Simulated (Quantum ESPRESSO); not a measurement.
# Counting the atoms in a cell of Ir₂P

Ir₂P (space group Fm3̄m, No. 225); a = 5.499 Å. The picture shows the structure after relaxing cell and atoms with LDA in Quantum ESPRESSO.

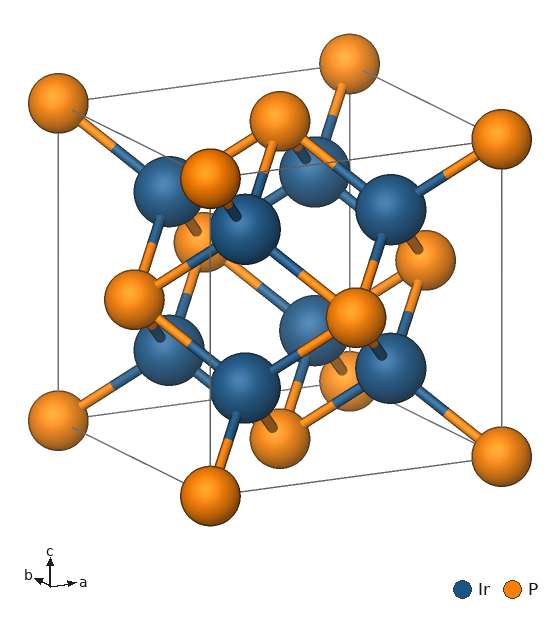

The picture shows more atoms than one cell owns: a corner is shared by eight cells, an edge by four and a face by two. That gives:

| element | place | drawn | share of each | atoms |
| --- | --- | --- | --- | --- |
| Ir | inside | 8 | 1 | 8 |
| P | at a corner | 8 | 1/8 | 1 |
| P | on a face | 6 | 1/2 | 3 |

So the cell holds 8 Ir and 4 P, which is four formula units of Ir₂P.

Its volume is 166.24 Å³ and the atoms in it weigh 1661.63 u, so the density is 1661.63 × 1.6605 / 166.24 = 16.60 g/cm³.

Measured cost: 47 s on 4 MPI ranks of Arm Neoverse V1, shared host (Quantum ESPRESSO's pw.x, cell relaxation, LDA, PIr2, 3 atoms, k-mesh 10×10×10, cutoff 761.9 eV).

[This study's Quantum ESPRESSO runs used version 7.5.]
